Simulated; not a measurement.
**BSiH (singlet): PBE0, B3LYP over a scan of the distance Si1–B2, cc-pVDZ**

Aim: run BSiH (singlet) with these functionals over a scan of the distance Si1–B2, and hold them against the top wave-function level at the same points.

Computed with an electronic-structure code, Gaussian basis. Level: cc-pVDZ, all electrons in the functionals.

To be run: PBE0, B3LYP, at 1.613 Å; 1.821 Å; 2.039 Å; 2.260 Å; 2.468 Å; 2.857 Å; 3.283 Å; 3.682 Å; 4.531 Å; 5.519 Å; 6.788 Å.

18 further runs of the same task are left out: 2 for a mislabelled method, 13 that didn't finish, 3 set aside as unsound or not needed.

## (1) The system

The geometry derives from a PBE0/def2-TZVP stationary point (not a proven minimum). One bond is set to the value named and the two fragments are kept rigid.

3 atoms, charge 0, spin multiplicity 1.

Atoms are counted from 1 here; the program's logs count them from 0.

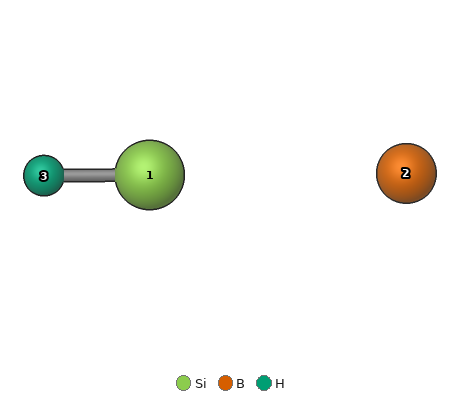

The structure; silicon green, boron orange, hydrogen teal; atoms are numbered from 1 in the order of the file.

No dispersion term is added. B3LYP takes the VWN-RPA correlation.

The geometry shown and the zero of energy belong to the point 3.682 Å. The yardstick, UCCSDT(Q), and other wave-function levels (R restricted, U unrestricted, valence and pair active spaces) come from earlier runs.

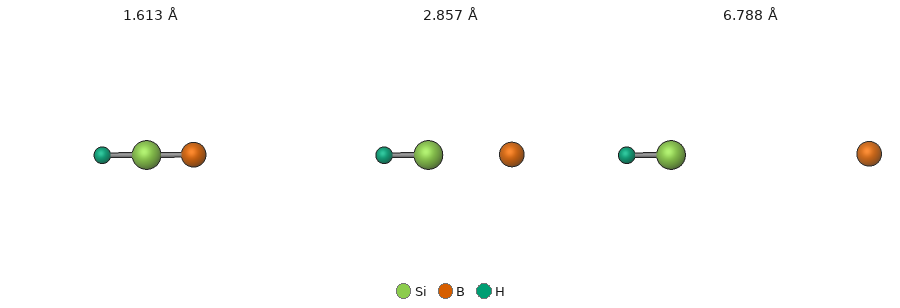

Three points of the scan; sticks are drawn by distance.

## (2) PBE0, 1.613 Å

in.yaml

```yaml
crystal:
  periodic: [false, false, false]
  atoms:
    - {symbol: Si, position_ang: [0.000000, 0.000000, 0.032378]}
    - {symbol: B, position_ang: [0.000000, 0.000000, -1.580622]}
    - {symbol: H, position_ang: [0.000000, 0.000000, 1.548243]}
basis:
  gaussian: {orbitals: cc-pVDZ}
magnetization: {spin_polarized: true, initial_magnetization: 0}
hamiltonian: {xc: {name: PBE0}}
output: {forces: true, orbitals: {seedname: orbitals}}
```

On the command line:

```console
$ dft run in.yaml --threads 1 --pin off --events-out ev --progress --plain --max-ram 2393MiB
```

The log of the run (excerpt; [...] marks lines left out):

```text
Functional definition: PBE0
  name "PBE0"
  cite "Adamo & Barone, J. Chem. Phys. 110, 6158 (1999) doi:10.1063/1.478522"
  cite "Perdew, Burke & Ernzerhof, Phys. Rev. Lett. 77, 3865 (1996) doi:10.1103/PhysRevLett.77.3865"
  parent pbe
[...]
360 factors; integrals over basis functions are off by at most 1.2e-3 eV
[...]
mean field -8558.52239887 eV, -314.5198969836 hartree, gradient 1.2e-5 eV, S^2 1.034181; 13 other end points of the search recorded, 0 dependent functions left out
[...]
reference -8558.52241899 eV, -314.5198977231 hartree; 10, 10 occupied and 27, 27 virtual orbitals, 360 factors
Total energy: -8558.52241899 eV, -314.5198977231 hartree
Atom 0 at     0.000000     0.000000     0.032378 Å, force     0.000000    -0.000000     7.653450 eV/Å
Atom 1 at     0.000000     0.000000    -1.580622 Å, force     0.000000     0.000000    -7.047612 eV/Å
Atom 2 at     0.000000     0.000000     1.548243 Å, force    -0.000000    -0.000000    -0.605837 eV/Å
Dipole moment:     0.000000     0.000000     0.378031 e Å
```

Run time: 6.5 s. Hardware: 1 thread of Arm Neoverse V1, shared host.

From the report: ⟨S²⟩ of the determinant 1.034 (pure singlet: 0.00). The determinant is far from a pure spin state, so its energy mixes those of several spin states (harmless only where they are near-degenerate, as at dissociation).

Orbitals, density, ELF and potential are computed afterwards from the orbital file.

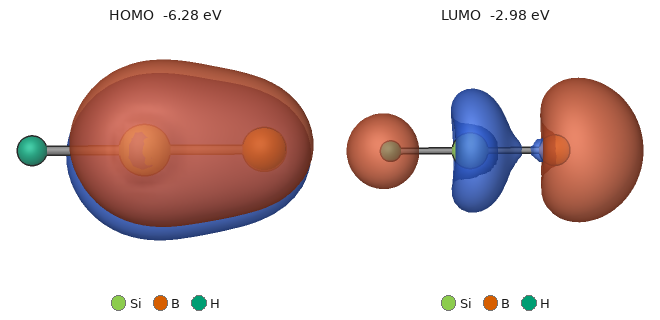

Frontier orbitals at PBE0/cc-pVDZ (alpha spin); each surface holds 70 % of the orbital's density, blue and red mark the sign.

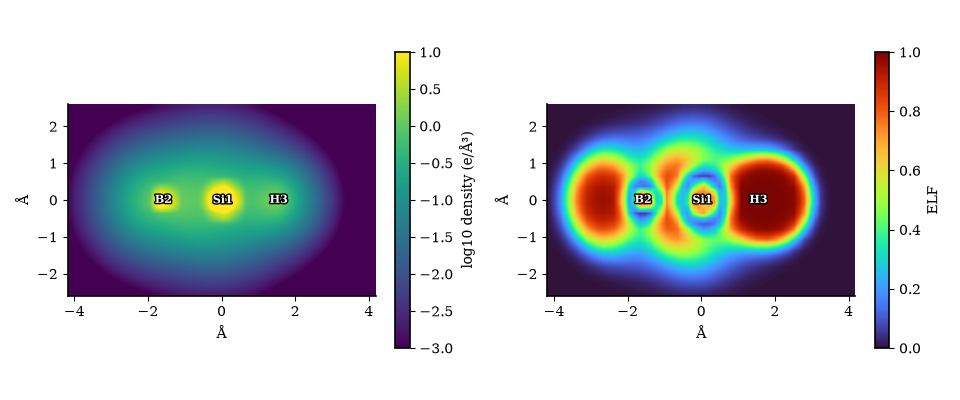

Density (left) and ELF (right) in a plane through or near 3 of the atoms.

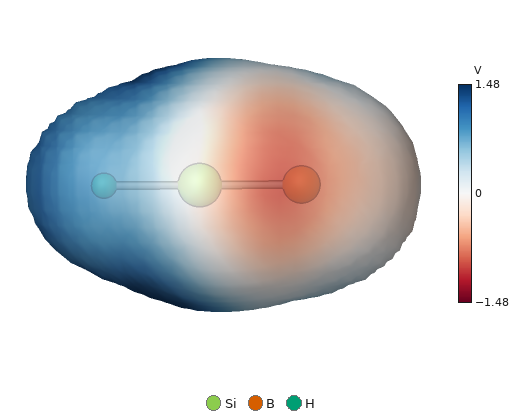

Electrostatic potential on the surface of density 0.002 e/bohr³; red is low, blue high. It runs from -0.87 V near B2 to 1.48 V near Si1.

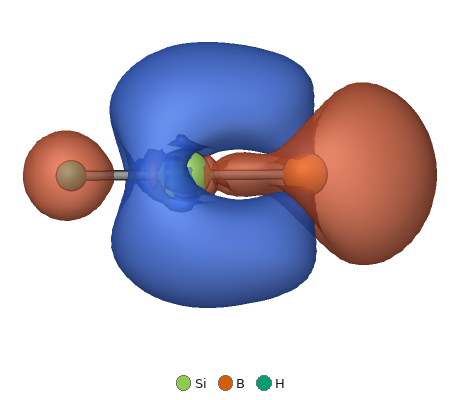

Spin density at ±0.02 e/Å³ (alpha excess blue, beta excess red).

## (3) PBE0, 1.821 Å

in.yaml

```yaml
crystal:
  periodic: [false, false, false]
  atoms:
    - {symbol: Si, position_ang: [0.000000, 0.000000, 0.101712]}
    - {symbol: B, position_ang: [0.000000, 0.000000, -1.719288]}
    - {symbol: H, position_ang: [0.000000, 0.000000, 1.617577]}
basis:
  gaussian: {orbitals: cc-pVDZ}
magnetization: {spin_polarized: true, initial_magnetization: 0}
hamiltonian: {xc: {name: PBE0}}
output: {forces: true, orbitals: {seedname: orbitals}}
```

The command is unchanged.

The log of the run:

```text
Functional definition: PBE0
  name "PBE0"
  cite "Adamo & Barone, J. Chem. Phys. 110, 6158 (1999) doi:10.1063/1.478522"
  cite "Perdew, Burke & Ernzerhof, Phys. Rev. Lett. 77, 3865 (1996) doi:10.1103/PhysRevLett.77.3865"
  parent pbe
  parameter a = 0.25
  parameter kappa = 0.804
  parameter beta = 0.06672455060314922
  exchange = (1 - a)*pbe_x(kappa = kappa, mu = beta*pi^2/3) + a*exact_x
  correlation = pbe_c(beta = beta)
360 factors; integrals over basis functions are off by at most 1.2e-3 eV
mean field evaluation 1: about -8556.7097 eV, gradient 1.2e1 eV
mean field evaluation 2: about -8540.1177 eV, gradient 3.7e1 eV
mean field evaluation 4: about -8558.0922 eV, gradient 1.1e0 eV
mean field evaluation 8: about -8558.1411 eV, gradient 9.4e-3 eV
mean field evaluation 16: about -8558.2979 eV, gradient 1.1e0 eV
mean field evaluation 32: about -8559.0002 eV, gradient 2.1e-1 eV
mean field evaluation 64: about -8558.9862 eV, gradient 1.1e-1 eV
mean field evaluation 96: about -8559.0408 eV, gradient 8.3e-4 eV
mean field evaluation 128: about -8558.2153 eV, gradient 3.6e0 eV
mean field -8559.04076821 eV, -314.5389467054 hartree, gradient 4.2e-6 eV, S^2 1.092908; 8 other end points of the search recorded, 0 dependent functions left out
the calculation of the forces begins
reference -8559.04078904 eV, -314.5389474709 hartree; 10, 10 occupied and 27, 27 virtual orbitals, 360 factors
Total energy: -8559.04078904 eV, -314.5389474709 hartree
Atom 0 at     0.000000     0.000000     0.101712 Å, force    -0.000000     0.000000    -0.351229 eV/Å
Atom 1 at     0.000000     0.000000    -1.719288 Å, force     0.000000    -0.000000     0.929555 eV/Å
Atom 2 at     0.000000     0.000000     1.617577 Å, force     0.000000     0.000000    -0.578326 eV/Å
Dipole moment:     0.000000    -0.000000     0.299151 e Å
```

Run time: 6.5 s. Hardware: 1 thread of Arm Neoverse V1, shared host.

From the report: ⟨S²⟩ of the determinant 1.093 (pure singlet: 0.00). The determinant is far from a pure spin state, so its energy mixes those of several spin states (harmless only where they are near-degenerate, as at dissociation).

## (4) PBE0, 2.039 Å

in.yaml

```yaml
crystal:
  periodic: [false, false, false]
  atoms:
    - {symbol: Si, position_ang: [0.000000, 0.000000, 0.174230]}
    - {symbol: B, position_ang: [0.000000, 0.000000, -1.864326]}
    - {symbol: H, position_ang: [0.000000, 0.000000, 1.690095]}
basis:
  gaussian: {orbitals: cc-pVDZ}
magnetization: {spin_polarized: true, initial_magnetization: 0}
hamiltonian: {xc: {name: PBE0}}
output: {orbitals: {seedname: orbitals}}
```

The command is unchanged.

The log of the run (excerpt; [...] marks lines left out):

```text
Functional definition: PBE0
  name "PBE0"
  cite "Adamo & Barone, J. Chem. Phys. 110, 6158 (1999) doi:10.1063/1.478522"
  cite "Perdew, Burke & Ernzerhof, Phys. Rev. Lett. 77, 3865 (1996) doi:10.1103/PhysRevLett.77.3865"
  parent pbe
[...]
360 factors; integrals over basis functions are off by at most 1.3e-3 eV
[...]
mean field -8559.31199415 eV, -314.5489140751 hartree, gradient 4.8e-6 eV, S^2 1.007778; 7 other end points of the search recorded, 0 dependent functions left out
reference -8559.31201570 eV, -314.5489148668 hartree; 10, 10 occupied and 27, 27 virtual orbitals, 360 factors
Total energy: -8559.31201570 eV, -314.5489148668 hartree
```

Run time: 4.4 s. Hardware: 1 thread of Arm Neoverse V1, shared host.

From the report: ⟨S²⟩ of the determinant 1.008 (pure singlet: 0.00). The determinant is far from a pure spin state, so its energy mixes those of several spin states (harmless only where they are near-degenerate, as at dissociation).

## (5) PBE0, 2.260 Å

in.yaml

```yaml
crystal:
  periodic: [false, false, false]
  atoms:
    - {symbol: Si, position_ang: [0.000000, 0.000000, 0.248045]}
    - {symbol: B, position_ang: [0.000000, 0.000000, -2.011955]}
    - {symbol: H, position_ang: [0.000000, 0.000000, 1.763910]}
basis:
  gaussian: {orbitals: cc-pVDZ}
magnetization: {spin_polarized: true, initial_magnetization: 0}
hamiltonian: {xc: {name: PBE0}}
output: {orbitals: {seedname: orbitals}}
```

Launched as before.

The log of the run (excerpt; [...] marks lines left out):

```text
Functional definition: PBE0
  name "PBE0"
  cite "Adamo & Barone, J. Chem. Phys. 110, 6158 (1999) doi:10.1063/1.478522"
  cite "Perdew, Burke & Ernzerhof, Phys. Rev. Lett. 77, 3865 (1996) doi:10.1103/PhysRevLett.77.3865"
  parent pbe
[...]
360 factors; integrals over basis functions are off by at most 1.3e-3 eV
[...]
mean field -8559.08104995 eV, -314.5404270323 hartree, gradient 1.2e-5 eV, S^2 1.007630; 10 other end points of the search recorded, 0 dependent functions left out
reference -8559.08107218 eV, -314.5404278489 hartree; 10, 10 occupied and 27, 27 virtual orbitals, 360 factors
Total energy: -8559.08107218 eV, -314.5404278489 hartree
```

It took 4.9 s on 1 thread of Arm Neoverse V1, shared host.

From the report: ⟨S²⟩ of the determinant 1.008 (pure singlet: 0.00). The determinant is far from a pure spin state, so its energy mixes those of several spin states (harmless only where they are near-degenerate, as at dissociation).

## (6) PBE0, 2.468 Å

in.yaml

```yaml
crystal:
  periodic: [false, false, false]
  atoms:
    - {symbol: Si, position_ang: [0.000000, 0.000000, 0.317378]}
    - {symbol: B, position_ang: [0.000000, 0.000000, -2.150622]}
    - {symbol: H, position_ang: [0.000000, 0.000000, 1.833243]}
basis:
  gaussian: {orbitals: cc-pVDZ}
magnetization: {spin_polarized: true, initial_magnetization: 0}
hamiltonian: {xc: {name: PBE0}}
output: {orbitals: {seedname: orbitals}}
```

Launched as before.

The log of the run (excerpt; [...] marks lines left out):

```text
Functional definition: PBE0
  name "PBE0"
  cite "Adamo & Barone, J. Chem. Phys. 110, 6158 (1999) doi:10.1063/1.478522"
  cite "Perdew, Burke & Ernzerhof, Phys. Rev. Lett. 77, 3865 (1996) doi:10.1103/PhysRevLett.77.3865"
  parent pbe
[...]
360 factors; integrals over basis functions are off by at most 1.4e-3 eV
[...]
mean field -8558.66153425 eV, -314.5250101145 hartree, gradient 2.0e-5 eV, S^2 1.007493; 10 other end points of the search recorded, 0 dependent functions left out
reference -8558.66155700 eV, -314.5250109506 hartree; 10, 10 occupied and 27, 27 virtual orbitals, 360 factors
Total energy: -8558.66155700 eV, -314.5250109506 hartree
```

Run time: 4.8 s. Hardware: 1 thread of Arm Neoverse V1, shared host.

From the report: ⟨S²⟩ of the determinant 1.007 (pure singlet: 0.00). The determinant is far from a pure spin state, so its energy mixes those of several spin states (harmless only where they are near-degenerate, as at dissociation).

## (7) PBE0, 2.857 Å

in.yaml

```yaml
crystal:
  periodic: [false, false, false]
  atoms:
    - {symbol: Si, position_ang: [0.000000, 0.000000, -0.447045]}
    - {symbol: B, position_ang: [0.000000, 0.000000, 2.409955]}
    - {symbol: H, position_ang: [0.000000, 0.000000, -1.962910]}
basis:
  gaussian: {orbitals: cc-pVDZ}
magnetization: {spin_polarized: true, initial_magnetization: 0}
hamiltonian: {xc: {name: PBE0}}
output: {forces: true, orbitals: {seedname: orbitals}}
```

Same command.

The log of the run:

```text
Functional definition: PBE0
  name "PBE0"
  cite "Adamo & Barone, J. Chem. Phys. 110, 6158 (1999) doi:10.1063/1.478522"
  cite "Perdew, Burke & Ernzerhof, Phys. Rev. Lett. 77, 3865 (1996) doi:10.1103/PhysRevLett.77.3865"
  parent pbe
  parameter a = 0.25
  parameter kappa = 0.804
  parameter beta = 0.06672455060314922
  exchange = (1 - a)*pbe_x(kappa = kappa, mu = beta*pi^2/3) + a*exact_x
  correlation = pbe_c(beta = beta)
362 factors; integrals over basis functions are off by at most 1.4e-3 eV
mean field evaluation 1: about -8555.6790 eV, gradient 1.0e1 eV
mean field evaluation 2: about -8531.8579 eV, gradient 4.7e1 eV
mean field evaluation 4: about -8556.9288 eV, gradient 4.8e0 eV
mean field evaluation 8: about -8557.2193 eV, gradient 1.1e-1 eV
mean field evaluation 16: about -8557.2195 eV, gradient 7.3e-6 eV
mean field evaluation 32: about -8557.6349 eV, gradient 5.7e-2 eV
mean field evaluation 64: about -8557.6274 eV, gradient 5.8e-1 eV
mean field evaluation 96: about -8557.1391 eV, gradient 2.5e0 eV
mean field evaluation 128: about -8557.8788 eV, gradient 4.0e-1 eV
mean field -8557.88728361 eV, -314.4965569283 hartree, gradient 1.5e-5 eV, S^2 1.011325; 11 other end points of the search recorded, 0 dependent functions left out
the calculation of the forces begins
reference -8557.88730697 eV, -314.4965577869 hartree; 10, 10 occupied and 27, 27 virtual orbitals, 362 factors
Total energy: -8557.88730697 eV, -314.4965577869 hartree
Atom 0 at     0.000000     0.000000    -0.447045 Å, force     0.000000    -0.000000     1.730700 eV/Å
Atom 1 at     0.000000     0.000000     2.409955 Å, force     0.000000    -0.000000    -1.401660 eV/Å
Atom 2 at     0.000000     0.000000    -1.962910 Å, force    -0.000000     0.000000    -0.329040 eV/Å
Dipole moment:     0.000000    -0.000000    -0.054830 e Å
```

It took 6 s on 1 thread of Arm Neoverse V1, shared host.

From the report: ⟨S²⟩ of the determinant 1.011 (pure singlet: 0.00). The determinant is far from a pure spin state, so its energy mixes those of several spin states (harmless only where they are near-degenerate, as at dissociation).

## (8) PBE0, 3.283 Å

in.yaml

```yaml
crystal:
  periodic: [false, false, false]
  atoms:
    - {symbol: Si, position_ang: [0.000000, 0.000000, 0.589045]}
    - {symbol: B, position_ang: [0.000000, 0.000000, -2.693955]}
    - {symbol: H, position_ang: [0.000000, 0.000000, 2.104910]}
basis:
  gaussian: {orbitals: cc-pVDZ}
magnetization: {spin_polarized: true, initial_magnetization: 0}
hamiltonian: {xc: {name: PBE0}}
output: {orbitals: {seedname: orbitals}}
```

The command is unchanged.

The log of the run (excerpt; [...] marks lines left out):

```text
Functional definition: PBE0
  name "PBE0"
  cite "Adamo & Barone, J. Chem. Phys. 110, 6158 (1999) doi:10.1063/1.478522"
  cite "Perdew, Burke & Ernzerhof, Phys. Rev. Lett. 77, 3865 (1996) doi:10.1103/PhysRevLett.77.3865"
  parent pbe
[...]
362 factors; integrals over basis functions are off by at most 1.4e-3 eV
[...]
mean field -8557.51684474 eV, -314.4829435509 hartree, gradient 3.5e-6 eV, S^2 1.010999; 11 other end points of the search recorded, 0 dependent functions left out
reference -8557.51686999 eV, -314.4829444787 hartree; 10, 10 occupied and 27, 27 virtual orbitals, 362 factors
Total energy: -8557.51686999 eV, -314.4829444787 hartree
```

Run time: 7 s. Hardware: 1 thread of Arm Neoverse V1, shared host.

From the report: ⟨S²⟩ of the determinant 1.011 (pure singlet: 0.00). The determinant is far from a pure spin state, so its energy mixes those of several spin states (harmless only where they are near-degenerate, as at dissociation).

Orbitals, density, ELF and potential are computed afterwards from the orbital file.

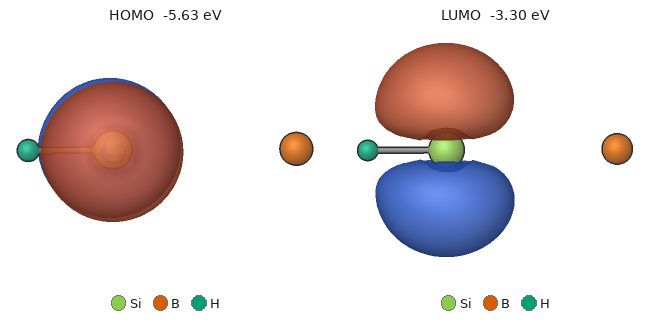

PBE0/cc-pVDZ orbitals (alpha spin) near the gap, drawn at the value that encloses 70 % of each; the two colours are the two signs.

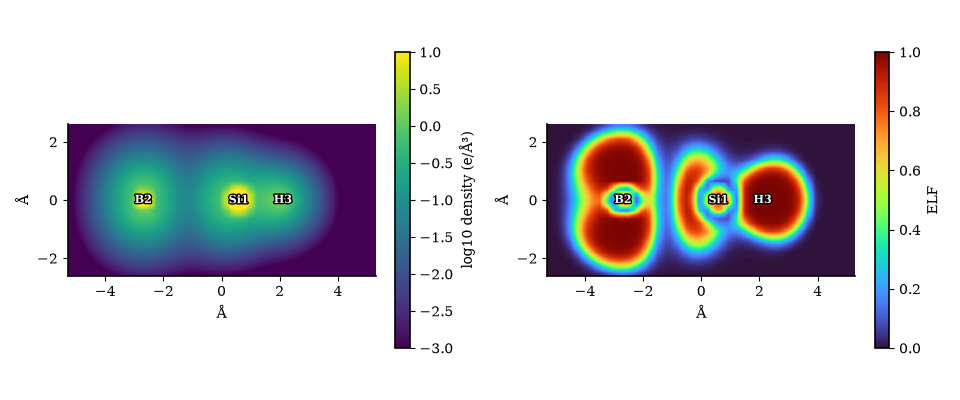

Density (left) and ELF (right) in a plane through or near 3 of the atoms.

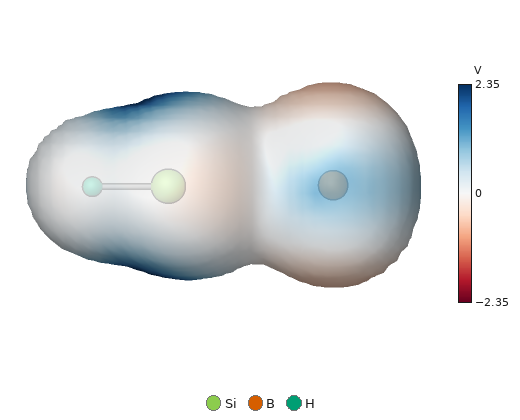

Electrostatic potential on the surface of density 0.002 e/bohr³; red is low, blue high. It runs from -0.64 V near B2 to 2.35 V near Si1.

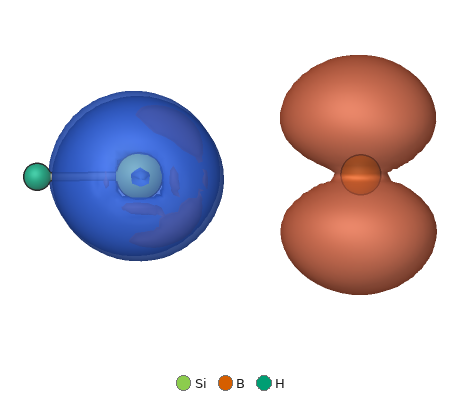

Spin density at ±0.02 e/Å³ (alpha excess blue, beta excess red).

(Continued in part 2 of 3.)
